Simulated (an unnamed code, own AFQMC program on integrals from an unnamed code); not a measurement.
**AlB (singlet): quantum Monte Carlo beside coupled cluster at distance B1–Al2 = 4.474 Å, cc-pVDZ**

How near does AFQMC come to the top of the ladder for AlB (singlet)?

Computed with the unnamed code, Gaussian basis, and an in-house AFQMC program on its integrals; all values are calculated. Level: cc-pVDZ, frozen cores.

The runs, in order: Full CI; CCSD(T) on RHF; PBE (unrestricted); Full CI; CCSDT(Q) on RHF; CCSDTQ on RHF; r2SCAN (unrestricted); PBE0 (unrestricted); B3LYP (unrestricted); wB97M-V (unrestricted); B2PLYP (unrestricted); Phaseless AFQMC, CISD trial on RHF; Phaseless AFQMC, CISD trial on RHF; UHF; CCSD(T) on UHF; CCSDT(Q) on UHF; CCSDTQ on UHF; Phaseless AFQMC, CISD trial on UHF; Phaseless AFQMC, CISD trial on UHF.

7 further runs of the same task are left out: 7 that didn't finish. Runs told in other sessions of the task aren't counted.

## Step 1: What is computed

The geometry derives from a PBE0/def2-TZVP stationary point (not a proven minimum). One bond is set to the value named and the two fragments are kept rigid.

2 atoms, charge 0, spin multiplicity 1.

Atoms are counted from 1 here; the program's logs count them from 0.

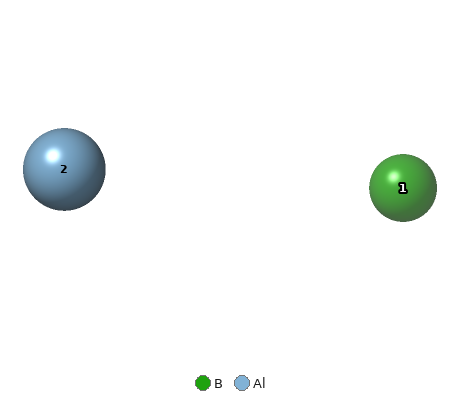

The structure; boron green, aluminium light blue; atoms are numbered from 1 in the order of the file.

## Step 2: Full CI

The input, in.yaml:

```yaml
crystal:
  periodic: [false, false, false]
  atoms:
    - {symbol: B, position_ang: [0.000000, 0.000000, 0.000000]}
    - {symbol: Al, position_ang: [0.000000, 0.000000, 4.474000]}
basis:
  gaussian: {orbitals: cc-pVDZ}
correlation: {method: fci, electrons: outside_noble_gas}
```

Command:

```console
$ dft run in.yaml --threads 1 --pin off --events-out ev --progress --plain --max-ram 24576MiB --backend cuda --devices 0, --max-vram 18GiB
```

Output, cut to the lines that bear on the results:

```text
Functional definition: HF
  name "HF"
  cite "Fock, Z. Phys. 61, 126 (1930) doi:10.1007/BF01340294"
  parent pbe
[...]
553 factors; integrals over basis functions are off by at most 1.1e-7 eV
[...]
mean field -7247.16428941 eV, -266.3283753315 hartree, gradient 3.2e-6 eV, S^2 0.000000; 7 other end points of the search recorded, 0 dependent functions left out; unrestricted orbitals would lower it
unrestricted determinant -7249.23433091 eV, -266.4044479533 hartree, S^2 1.0227
6 core orbitals not correlated: weight in the atoms' cores, before any rotation towards them, 1.000 or more for the frozen orbitals, at most 0.000 for the correlated occupied ones
reference -7247.16428941 eV, -266.3283753315 hartree; 3, 3 occupied and 23, 23 virtual orbitals, 553 factors
state -7252.23325146 eV, -266.5146562508 hartree
Total energy: -7252.23325146 eV, -266.5146562508 hartree
```

Run time: 4 s. Hardware: 1 × NVIDIA H100 80GB HBM3 with 1 thread of AMD EPYC 7R13 (Zen 3), shared host; peak host memory 1.5 GiB.

From the report: 1,690,944 determinants, symmetry A1.

## Step 3: CCSD(T) on RHF

Edit in.yaml of step 2 so:

```diff
@@ -7,2 +7,3 @@
   gaussian: {orbitals: cc-pVDZ}
-correlation: {method: fci, electrons: outside_noble_gas}
+magnetization: {spin_polarized: false}
+correlation: {method: ccsd_t, electrons: outside_noble_gas, hamiltonian_folder: ham}
```

The command is unchanged.

Output, cut to the lines that bear on the results:

```text
Functional definition: HF
  name "HF"
  cite "Fock, Z. Phys. 61, 126 (1930) doi:10.1007/BF01340294"
  parent pbe
[...]
315 factors; integrals over basis functions are off by at most 3.2e-4 eV
[...]
mean field -7247.16430656 eV, -266.3283759617 hartree, gradient 2.5e-6 eV, S^2 0.000000; 9 other end points of the search recorded, 0 dependent functions left out; unrestricted orbitals would lower it
[...]
reference -7247.16430656 eV, -266.3283759617 hartree; 3, 3 occupied and 23, 23 virtual orbitals, 315 factors
second order -3.02182817 eV of doubles, -0.00000000 eV of singles
cycle   1  -3.41889459 eV  change   -9.7e-1 eV  update   1.5e-1
[...]
cycle  18  -4.65093180 eV  change    4.2e-7 eV  update   1.3e-6
perturbative correction -0.38130867 eV, -0.0140128352 hartree
WARN: these amplitudes may be one of several solutions (largest doubles amplitude 0.56, level shift 2.79 eV)
Total energy: -7252.19654703 eV, -266.5133073880 hartree
```

It took 3.5 s on 1 × NVIDIA H100 80GB HBM3 with 1 thread of AMD EPYC 7R13 (Zen 3), shared host; peak host memory 1.5 GiB.

From the report: correlation -5.0322 eV; T1 0.053; largest double amplitude 0.56. The report flags that the cluster equations may have other roots.

This run also writes the integrals to the folder ham.

## Step 4: PBE (unrestricted)

The input, in.yaml:

```yaml
crystal:
  periodic: [false, false, false]
  atoms:
    - {symbol: B, position_ang: [0.000000, 0.000000, 0.000000]}
    - {symbol: Al, position_ang: [0.000000, 0.000000, 4.474000]}
basis:
  gaussian: {orbitals: cc-pVDZ}
magnetization: {spin_polarized: true, initial_magnetization: 0}
hamiltonian: {xc: {name: PBE}}
output: {orbitals: {seedname: orbitals}}
```

Command:

```console
$ dft run in.yaml --threads 1 --pin off --events-out ev --progress --plain --max-ram 8192MiB --backend cpu
```

Output, cut to the lines that bear on the results:

```text
Functional definition: PBE
  name "PBE"
  cite "Perdew, Burke & Ernzerhof, Phys. Rev. Lett. 77, 3865 (1996) doi:10.1103/PhysRevLett.77.3865"
  parent pbe
[...]
315 factors; integrals over basis functions are off by at most 3.2e-4 eV
[...]
mean field -7261.05333490 eV, -266.8387883387 hartree, gradient 6.8e-6 eV, S^2 0.952176; 31 other end points of the search recorded, 0 dependent functions left out
reference -7261.05336815 eV, -266.8387895609 hartree; 9, 9 occupied and 23, 23 virtual orbitals, 315 factors
Total energy: -7261.05336815 eV, -266.8387895609 hartree
```

Wall time 6.5 s (1 thread of AMD EPYC 7R13 (Zen 3), shared host); peak memory 1.5 GiB.

From the report: ⟨S²⟩ of the determinant 0.952 (pure singlet: 0.00). The determinant of PBE (⟨S²⟩ 0.95) is far from a pure spin state, so its energy mixes those of several spin states; that is harmless only where they are near-degenerate.

## Step 5: Full CI

The input, in.yaml:

```yaml
hamiltonian:
  integrals:
    folder: ../ham
correlation: {method: fci}
```

Command:

```console
$ dft run in.yaml --threads 1 --pin off --events-out ev --progress --plain --max-ram 24576MiB --backend cuda --devices 0, --max-vram 18GiB
```

Output:

```text
Functional definition: HF
  name "HF"
  cite "Fock, Z. Phys. 61, 126 (1930) doi:10.1007/BF01340294"
  parent pbe
  exchange = exact_x
  correlation = 0
reference -7247.16430656 eV, -266.3283759617 hartree; 3, 3 occupied and 23, 23 virtual orbitals, 315 factors
state -7252.23323342 eV, -266.5146555879 hartree
Total energy: -7252.23323342 eV, -266.5146555879 hartree
```

Wall time 4.6 s (1 × NVIDIA H100 80GB HBM3 with 1 thread of AMD EPYC 7R13 (Zen 3), shared host); peak host memory 1.5 GiB.

From the report: 1,690,944 determinants.

## Step 6: CCSDT(Q) on RHF

The input, in.yaml:

```yaml
crystal:
  periodic: [false, false, false]
  atoms:
    - {symbol: B, position_ang: [0.000000, 0.000000, 0.000000]}
    - {symbol: Al, position_ang: [0.000000, 0.000000, 4.474000]}
basis:
  gaussian: {orbitals: cc-pVDZ}
magnetization: {spin_polarized: false}
correlation: {method: ccsdt_q, electrons: outside_noble_gas}
```

Launched as before.

Output, cut to the lines that bear on the results:

```text
Functional definition: HF
  name "HF"
  cite "Fock, Z. Phys. 61, 126 (1930) doi:10.1007/BF01340294"
  parent pbe
[...]
553 factors; integrals over basis functions are off by at most 1.1e-7 eV
[...]
mean field -7247.16428941 eV, -266.3283753315 hartree, gradient 3.2e-6 eV, S^2 0.000000; 9 other end points of the search recorded, 0 dependent functions left out; unrestricted orbitals would lower it
[...]
reference -7247.16428941 eV, -266.3283753315 hartree; 3, 3 occupied and 23, 23 virtual orbitals, 553 factors
second order -3.02188105 eV of doubles, -0.00000000 eV of singles
cycle   1  -3.41891847 eV  change   -9.7e-1 eV  update   1.5e-1
[...]
cycle  29  -5.04667805 eV  change    1.5e-7 eV  update   9.8e-8
perturbative correction -0.01966383 eV, -0.0007226326 hartree
WARN: these amplitudes may be one of several solutions (largest doubles amplitude 0.66, level shift 2.79 eV)
Total energy: -7252.23063130 eV, -266.5145599617 hartree
```

It took 5.5 s on 1 × NVIDIA H100 80GB HBM3 with 1 thread of AMD EPYC 7R13 (Zen 3), shared host; peak host memory 1.5 GiB.

From the report: correlation -5.0663 eV; T1 0.061; largest double amplitude 0.66. The report flags that the cluster equations may have other roots.

## Step 7: CCSDTQ on RHF

Edit in.yaml of step 6 so:

```diff
@@ -8,2 +8,2 @@
 magnetization: {spin_polarized: false}
-correlation: {method: ccsdt_q, electrons: outside_noble_gas}
+correlation: {method: ccsdtq, electrons: outside_noble_gas}
```

Same command.

Output, cut to the lines that bear on the results:

```text
Functional definition: HF
  name "HF"
  cite "Fock, Z. Phys. 61, 126 (1930) doi:10.1007/BF01340294"
  parent pbe
[...]
553 factors; integrals over basis functions are off by at most 1.1e-7 eV
[...]
mean field -7247.16428941 eV, -266.3283753315 hartree, gradient 3.2e-6 eV, S^2 0.000000; 9 other end points of the search recorded, 0 dependent functions left out; unrestricted orbitals would lower it
[...]
reference -7247.16428941 eV, -266.3283753315 hartree; 3, 3 occupied and 23, 23 virtual orbitals, 553 factors
second order -3.02188105 eV of doubles, -0.00000000 eV of singles
cycle   1  -3.41891809 eV  change   -9.7e-1 eV  update   1.5e-1
[...]
cycle  35  -5.06725755 eV  change   -5.9e-8 eV  update   3.3e-7
WARN: these amplitudes may be one of several solutions (largest doubles amplitude 0.67, level shift 2.79 eV)
Total energy: -7252.23154696 eV, -266.5145936117 hartree
```

Wall time 7.5 s (1 × NVIDIA H100 80GB HBM3 with 1 thread of AMD EPYC 7R13 (Zen 3), shared host); peak host memory 1.5 GiB.

From the report: correlation -5.0673 eV; T1 0.061; largest double amplitude 0.67. The report flags that the cluster equations may have other roots.

## Step 8: r2SCAN (unrestricted)

Edit in.yaml of step 7 so:

```diff
@@ -7,3 +7,3 @@
   gaussian: {orbitals: cc-pVDZ}
-magnetization: {spin_polarized: false}
-correlation: {method: ccsdtq, electrons: outside_noble_gas}
+magnetization: {spin_polarized: true, initial_magnetization: 0}
+hamiltonian: {xc: {name: r2SCAN}}
```

Command:

```console
$ dft run in.yaml --threads 1 --pin off --events-out ev --progress --plain --max-ram 8192MiB --backend cpu
```

Output, cut to the lines that bear on the results:

```text
Functional definition: r2SCAN
  name "r2SCAN"
  cite "Furness, Kaplan, Ning, Perdew & Sun, J. Phys. Chem. Lett. 11, 8208 (2020) doi:10.1021/acs.jpclett.0c02405"
  cite "Furness, Kaplan, Ning, Perdew & Sun, J. Phys. Chem. Lett. 11, 9248 (2020) doi:10.1021/acs.jpclett.0c03077"
  parent r2scan
[...]
315 factors; integrals over basis functions are off by at most 3.2e-4 eV
[...]
mean field -7264.54249222 eV, -266.9670125054 hartree, gradient 1.4e-6 eV, S^2 1.017980; 23 other end points of the search recorded, 0 dependent functions left out
reference -7264.54250560 eV, -266.9670129972 hartree; 9, 9 occupied and 23, 23 virtual orbitals, 315 factors
Total energy: -7264.54250560 eV, -266.9670129972 hartree
```

Wall time 18 s (1 thread of AMD EPYC 7R13 (Zen 3), shared host); peak memory 1.5 GiB.

From the report: ⟨S²⟩ of the determinant 1.018 (pure singlet: 0.00). The determinant of r2SCAN (⟨S²⟩ 1.02) is far from a pure spin state, so its energy mixes those of several spin states; that is harmless only where they are near-degenerate.

## Step 9: PBE0 (unrestricted)

Edit in.yaml of step 8 so:

```diff
@@ -8,2 +8,3 @@
 magnetization: {spin_polarized: true, initial_magnetization: 0}
-hamiltonian: {xc: {name: r2SCAN}}
+hamiltonian: {xc: {name: PBE0}}
+output: {orbitals: {seedname: orbitals}}
```

Same command.

Output, cut to the lines that bear on the results:

```text
Functional definition: PBE0
  name "PBE0"
  cite "Adamo & Barone, J. Chem. Phys. 110, 6158 (1999) doi:10.1063/1.478522"
  cite "Perdew, Burke & Ernzerhof, Phys. Rev. Lett. 77, 3865 (1996) doi:10.1103/PhysRevLett.77.3865"
  parent pbe
[...]
315 factors; integrals over basis functions are off by at most 3.2e-4 eV
[...]
mean field -7261.80952788 eV, -266.8665779184 hartree, gradient 2.7e-6 eV, S^2 1.010065; 14 other end points of the search recorded, 0 dependent functions left out
reference -7261.80955423 eV, -266.8665788867 hartree; 9, 9 occupied and 23, 23 virtual orbitals, 315 factors
Total energy: -7261.80955423 eV, -266.8665788867 hartree
```

Wall time 6 s (1 thread of AMD EPYC 7R13 (Zen 3), shared host); peak memory 1.5 GiB.

From the report: ⟨S²⟩ of the determinant 1.010 (pure singlet: 0.00). The determinant of PBE0 (⟨S²⟩ 1.01) is far from a pure spin state, so its energy mixes those of several spin states; that is harmless only where they are near-degenerate.

## Step 10: B3LYP (unrestricted)

Edit in.yaml of step 9 so:

```diff
@@ -8,3 +8,2 @@
 magnetization: {spin_polarized: true, initial_magnetization: 0}
-hamiltonian: {xc: {name: PBE0}}
-output: {orbitals: {seedname: orbitals}}
+hamiltonian: {xc: {name: B3LYP}}
```

Launched as before.

Output, cut to the lines that bear on the results:

```text
Functional definition: B3LYP
  name "B3LYP"
  cite "Stephens, Devlin, Chabalowski & Frisch, J. Phys. Chem. 98, 11623 (1994) doi:10.1021/j100096a001"
  cite "Becke, Phys. Rev. A 38, 3098 (1988) doi:10.1103/PhysRevA.38.3098"
  cite "Lee, Yang & Parr, Phys. Rev. B 37, 785 (1988) doi:10.1103/PhysRevB.37.785"
  cite "Vosko, Wilk & Nusair, Can. J. Phys. 58, 1200 (1980) doi:10.1139/p80-159"
[...]
315 factors; integrals over basis functions are off by at most 3.2e-4 eV
[...]
mean field -7266.75414573 eV, -267.0482892726 hartree, gradient 9.1e-6 eV, S^2 1.004395; 26 other end points of the search recorded, 0 dependent functions left out
reference -7266.75435791 eV, -267.0482970700 hartree; 9, 9 occupied and 23, 23 virtual orbitals, 315 factors
Total energy: -7266.75435791 eV, -267.0482970700 hartree
```

Wall time 7.5 s (1 thread of AMD EPYC 7R13 (Zen 3), shared host); peak memory 1.5 GiB.

From the report: ⟨S²⟩ of the determinant 1.004 (pure singlet: 0.00). The determinant of B3LYP (⟨S²⟩ 1.00) is far from a pure spin state, so its energy mixes those of several spin states; that is harmless only where they are near-degenerate.

## Step 11: wB97M-V (unrestricted)

Edit in.yaml of step 10 so:

```diff
@@ -8,2 +8,3 @@
 magnetization: {spin_polarized: true, initial_magnetization: 0}
-hamiltonian: {xc: {name: B3LYP}}
+hamiltonian: {xc: {name: wB97M-V}}
+output: {orbitals: {seedname: orbitals}}
```

Same command.

Output, cut to the lines that bear on the results:

```text
Functional definition: wB97M-V
  name "wB97M-V"
  cite "Mardirossian & Head-Gordon, J. Chem. Phys. 144, 214110 (2016) doi:10.1063/1.4952647"
  cite "Becke, J. Chem. Phys. 107, 8554 (1997) doi:10.1063/1.475007"
  cite "Vydrov & Van Voorhis, J. Chem. Phys. 133, 244103 (2010) doi:10.1063/1.3521275"
  # Of w^i u^j: cxij and so on, Table III.
[...]
  gx(w, u) = 1 - cx + cx01*u + cx10*w
[...]
315 factors; integrals over basis functions are off by at most 3.2e-4 eV
112 factors; integrals over basis functions are off by at most 2.0e-5 eV
[...]
mean field -7265.32170758 eV, -266.9956481415 hartree, gradient 4.4e-6 eV, S^2 0.962053; 14 other end points of the search recorded, 0 dependent functions left out
reference -7265.32174376 eV, -266.9956494712 hartree; 9, 9 occupied and 23, 23 virtual orbitals, 315 factors
Total energy: -7265.32174376 eV, -266.9956494712 hartree
```

It took 15 s on 1 thread of AMD EPYC 7R13 (Zen 3), shared host; peak memory 1.5 GiB.

From the report: ⟨S²⟩ of the determinant 0.962 (pure singlet: 0.00). The determinant of wB97M-V (⟨S²⟩ 0.96) is far from a pure spin state, so its energy mixes those of several spin states; that is harmless only where they are near-degenerate.

## Step 12: B2PLYP (unrestricted)

Edit in.yaml of step 11 so:

```diff
@@ -8,3 +8,3 @@
 magnetization: {spin_polarized: true, initial_magnetization: 0}
-hamiltonian: {xc: {name: wB97M-V}}
-output: {orbitals: {seedname: orbitals}}
+hamiltonian: {xc: {name: B2PLYP}}
+correlation: {electrons: outside_noble_gas}
```

The command is unchanged.

Output, cut to the lines that bear on the results:

```text
Functional definition: B2PLYP
  name "B2PLYP"
  cite "Grimme, J. Chem. Phys. 124, 034108 (2006) doi:10.1063/1.2148954"
  cite "Becke, Phys. Rev. A 38, 3098 (1988) doi:10.1103/PhysRevA.38.3098"
  cite "Lee, Yang & Parr, Phys. Rev. B 37, 785 (1988) doi:10.1103/PhysRevB.37.785"
[...]
315 factors; integrals over basis functions are off by at most 3.2e-4 eV
[...]
mean field -7261.43852064 eV, -266.8529436538 hartree, gradient 7.1e-10 eV, S^2 1.012916; 17 other end points of the search recorded, 0 dependent functions left out
6 core orbitals not correlated: weight in the atoms' cores, before any rotation towards them, 1.000 or more for the frozen orbitals, at most 0.000 for the correlated occupied ones
reference -7261.43865567 eV, -266.8529486160 hartree; 3, 3 occupied and 23, 23 virtual orbitals, 315 factors
second order -2.47789305 eV of doubles, -0.00000000 eV of singles
Total energy: -7262.10768679 eV, -266.8775350563 hartree
```

Run time: 9 s. Hardware: 1 thread of AMD EPYC 7R13 (Zen 3), shared host; peak memory 1.5 GiB.

From the report: ⟨S²⟩ of the determinant 1.013 (pure singlet: 0.00). The determinant of B2PLYP (⟨S²⟩ 1.01) is far from a pure spin state, so its energy mixes those of several spin states; that is harmless only where they are near-degenerate.

## Step 13: Phaseless AFQMC, CISD trial on RHF

It reads the integrals that the CCSD(T) run on this determinant wrote.

Command:

```console
$ afqmc ham --method phaseless --trial cisd --walkers 4000 --populations 20 --least-time 60 --time-step 0.005 --steps-per-block 50 --equilibration-blocks 40 --max-blocks 4000 --target-error 0.00029 --factor-cut 1e-05 --seed 658 --release-times 0.24,0.51,0.99,1.62,2.4 --release-step 0.03 --release-every 3 --taylor-order 6
```

Output:

```text
orbitals 26  electrons 3 3  factors 154 of 315
reference energy -266.32837596 Eh
CCSD correlation -0.17091794 Eh in 16 cycles, weight of the determinant in the CISD state 0.6634
energy of the start -266.499308 Eh
 block  time / (1/Eh)  mean weight  energy / Eh
     1     0.250  1.0000  -266.496946
     2     0.500  0.9998  -266.496233
     3     0.750  0.9999  -266.496397
     4     1.000  1.0002  -266.496957
     5     1.250  1.0000  -266.497742
     6     1.500  1.0001  -266.498497
     7     1.750  0.9999  -266.499449
     8     2.000  1.0001  -266.500455
     9     2.250  0.9998  -266.501099
    10     2.500  1.0001  -266.501800
    11     2.750  1.0000  -266.502356
    13     3.250  1.0001  -266.503629
    15     3.750  0.9999  -266.505339
    17     4.250  0.9999  -266.505787
    19     4.750  1.0000  -266.506370
    21     5.250  0.9999  -266.508018
    23     5.750  1.0000  -266.508128
    25     6.250  1.0000  -266.508582
    27     6.750  1.0000  -266.509401
    29     7.250  0.9999  -266.509190
    31     7.750  0.9998  -266.509609
    33     8.250  1.0000  -266.509257
    35     8.750  0.9998  -266.507621
    37     9.250  0.9999  -266.508542
    39     9.750  0.9999  -266.507623
    41    10.250  0.9999  -266.508401
    43    10.750  1.0002  -266.508145
    45    11.250  1.0001  -266.508440
    47    11.750  1.0001  -266.508803
    49    12.250  1.0000  -266.508535
    51    12.750  1.0001  -266.508235
    53    13.250  1.0002  -266.508672
    55    13.750  0.9999  -266.508740
    57    14.250  1.0001  -266.509133
    59    14.750  1.0001  -266.508762
    61    15.250  1.0000  -266.509734
    63    15.750  1.0000  -266.508271
    65    16.250  1.0000  -266.507365
    67    16.750  1.0001  -266.506670
    69    17.250  0.9999  -266.507829
    71    17.750  0.9999  -266.506085
    73    18.250  1.0002  -266.506942
    75    18.750  1.0002  -266.507402
    77    19.250  0.9999  -266.507661
    79    19.750  0.9999  -266.507110
    81    20.250  1.0000  -266.507284
    83    20.750  1.0000  -266.507960
    85    21.250  1.0000  -266.507159
    87    21.750  0.9996  -266.506900
    89    22.250  1.0003  -266.505641
    91    22.750  1.0001  -266.506612
    93    23.250  0.9999  -266.506380
    95    23.750  1.0002  -266.508336
    97    24.250  1.0000  -266.507190
    99    24.750  1.0001  -266.507085
   101    25.250  1.0000  -266.508320
   103    25.750  1.0003  -266.507051
   105    26.250  1.0001  -266.506615
   107    26.750  0.9998  -266.508446
   109    27.250  1.0001  -266.505758
error from the spread of 20 populations
released: time / (1/Eh)  energy / Eh  error  mean overlap
  0.24  -266.508331  0.000322  0.9987
  0.51  -266.508862  0.000332  0.9998
  0.99  -266.509354  0.000276  1.0048
  1.62  -266.510218  0.000222  0.9993
  2.40  -266.511002  0.000287  0.9999
energy -266.507733 +/- 0.000251 Eh
```

Energy -7252.0448 ± 0.0068 eV. Caveats: constraint bias not in the error; other roots.

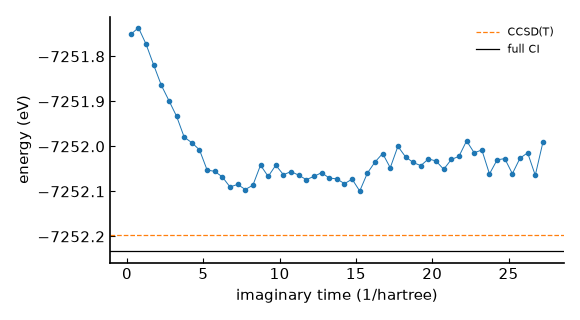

Block energies along the walk.

(Part 1 of 2 ends here.)
